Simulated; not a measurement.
# MoS₂: electron bands, by shell

MoS₂ (space group P6₃/mmc, No. 194), with a = 3.169 Å and c = 12.324 Å. A PBEsol calculation by the program (a plane-wave cutoff of 420 eV and 12 × 12 × 2 k-points). The size of the dots shows how much of each state lies on each shell, as shares of the weight projected on atoms.

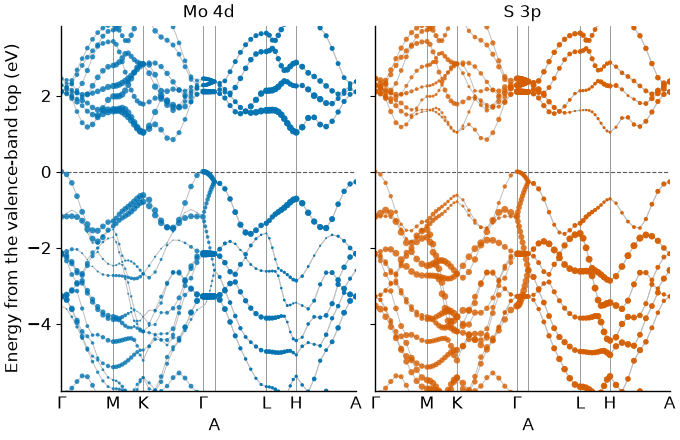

At the valence-band top, at Γ, 61 % of the weight lies on Mo 4d and 39 % on S 3p. At the conduction-band bottom, between Γ and K (about 50 % of the way from Γ), 57 % of the weight lies on Mo 4d and 43 % on S 3p. Along this path the valence-band top lies at Γ and the conduction-band bottom between Γ and K (about 50 % of the way from Γ). That makes an indirect gap of 0.84 eV. Vertical transitions start at 1.65 eV, at K. PBEsol as a rule gives too small a gap, so the measured one is probably larger. Spin–orbit coupling isn't included.

The run (SCF and bands, PBEsol, MoS2, 6 atoms, k-mesh 12×12×2, cutoff 420 eV) took 9.2 s on 4 threads of Arm Neoverse V1, shared host.
